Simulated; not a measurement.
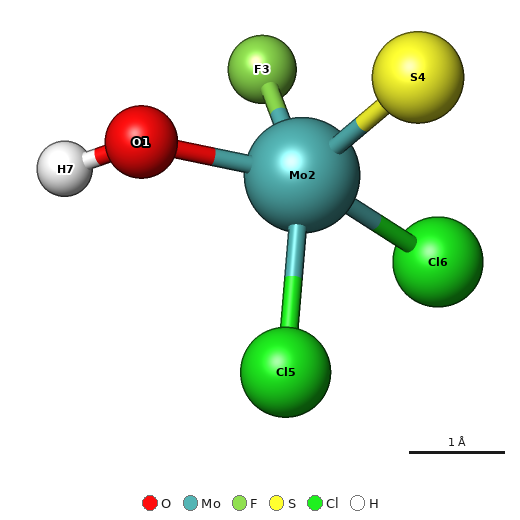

Figure 1. The structure (ball-and-stick view, seen at an oblique angle; atoms are numbered from 1 in the order of the input). Sticks mark near contacts. Bond lengths as drawn: Cl–Mo 2.28 to 2.29 Å, F–Mo 1.86 Å, H–O 0.96 Å, Mo–O 1.85 Å and Mo–S 2.06 Å.

**Run report: MoHSCl$_{2}$OF (charge +3), single-point calculation**

The run: single-point calculation of MoHSCl$_{2}$OF, charge +3, multiplicity 2. Method and program: UKS revPBE0/STO-3G.

Some settings of this run were made unusual or wrong on purpose. The geometry comes from this level: PBE0-D4/def2-TZVP. Figures and captions count atoms from 1; the log counts them from 0 in places.

### Input
```yaml
crystal:
  periodic: [false, false, false]
  atoms:
    - {symbol: O, position_ang: [0.812041, -0.167292, -1.363613]}
    - {symbol: Mo, position_ang: [-0.095280, -0.152320, 0.252725]}
    - {symbol: F, position_ang: [-1.618819, -0.543637, -0.739334]}
    - {symbol: S, position_ang: [0.515764, -1.887447, 1.185416]}
    - {symbol: Cl, position_ang: [1.357031, 1.458065, 0.975596]}
    - {symbol: Cl, position_ang: [-1.599974, 0.747355, 1.713525]}
    - {symbol: H, position_ang: [0.690437, 0.477378, -2.069914]}
basis:
  gaussian: {orbitals: STO-3G}
total_charge: 3
magnetization: {spin_polarized: true, initial_magnetization: 1}
hamiltonian: {xc: {name: revPBE0}}
output: {forces: true}
```

Run as:
```bash
dft run in.yaml --threads 4 --pin off --events-out ev --progress --plain --max-ram 11315MiB
```

### Output
```
Functional definition: revPBE0
  name "revPBE0"
  cite "Zhang & Yang, Phys. Rev. Lett. 80, 890 (1998) doi:10.1103/PhysRevLett.80.890"
  cite "Adamo & Barone, J. Chem. Phys. 110, 6158 (1999) doi:10.1063/1.478522"
  cite "Perdew, Burke & Ernzerhof, Phys. Rev. Lett. 77, 3865 (1996) doi:10.1103/PhysRevLett.77.3865"
  parameter a = 0.25
  parameter kappa = 1.245
  parameter beta = 0.06672455060314922
  exchange = (1 - a)*pbe_x(kappa = kappa, mu = beta*pi^2/3) + a*exact_x
  correlation = pbe_c(beta = beta)
799 factors; integrals over basis functions are off by at most 1.8e-4 eV
mean field evaluation 1: about -147272.9409 eV, gradient 5.6e1 eV
mean field evaluation 2: about -146866.0216 eV, gradient 2.0e2 eV
mean field evaluation 4: about -147269.1832 eV, gradient 7.1e1 eV
mean field evaluation 8: about -147308.7725 eV, gradient 5.5e0 eV
mean field evaluation 16: about -147309.6341 eV, gradient 7.8e-2 eV
mean field evaluation 32: about -147309.6346 eV, gradient 8.7e-7 eV
mean field evaluation 64: about -147309.5763 eV, gradient 1.7e-2 eV
mean field evaluation 96: about -147307.4688 eV, gradient 1.6e1 eV
mean field evaluation 128: about -147309.5764 eV, gradient 2.9e-5 eV
mean field evaluation 160: about -147309.3714 eV, gradient 2.6e-1 eV
mean field -147309.63457507 eV, -5413.5292205772 hartree, gradient 5.6e-8 eV, S^2 1.915824; 10 other end points of the search recorded, 0 dependent functions left out
the calculation of the forces begins
reference -147309.63459509 eV, -5413.5292213128 hartree; 54, 53 occupied and 11, 12 virtual orbitals, 799 factors
Total energy: -147309.63459509 eV, -5413.5292213128 hartree
Atom 0 at     0.812041    -0.167292    -1.363613 Å, force    -1.083496    -1.852221     5.191897 eV/Å
Atom 1 at    -0.095280    -0.152320     0.252725 Å, force    -1.887902     2.030526    -7.152344 eV/Å
Atom 2 at    -1.618819    -0.543637    -0.739334 Å, force     2.817129     0.748186     2.271671 eV/Å
Atom 3 at     0.515764    -1.887447     1.185416 Å, force     1.569199    -4.492275     2.366441 eV/Å
Atom 4 at     1.357031     1.458065     0.975596 Å, force    -0.714309    -0.131899     0.432114 eV/Å
Atom 5 at    -1.599974     0.747355     1.713525 Å, force    -0.917827     1.220985     1.231826 eV/Å
Atom 6 at     0.690437     0.477378    -2.069914 Å, force     0.217206     2.476698    -4.341605 eV/Å
Dipole moment:     0.318370    -0.548165    -0.439529 e Å
```

### Outcome

```json
{"quantity": "outcome", "value": "converged"}
{"quantity": "total energy", "value": "−147309.6346 eV"}
{"quantity": "⟨S²⟩", "value": "1.916"}
{"quantity": "SCF solution under orbital rotations", "value": "stable"}
{"quantity": "largest force (length of the vector)", "value": "7.671 eV/Å"}
{"quantity": "hardware", "value": "4 threads of Arm Neoverse V1, 23 GiB of memory available, shared host"}
{"quantity": "wall time", "value": "26 s (CPU time 98 s)"}
{"quantity": "peak memory", "value": "0.36 GiB"}
```

### Diagnosis

This input holds a deliberate fault: charge. The run converged all the same; its numbers are those of the faulty input and shouldn't be used. ⟨S²⟩ is 1.92 against 0.75 for a pure state: the solution is spin-contaminated.
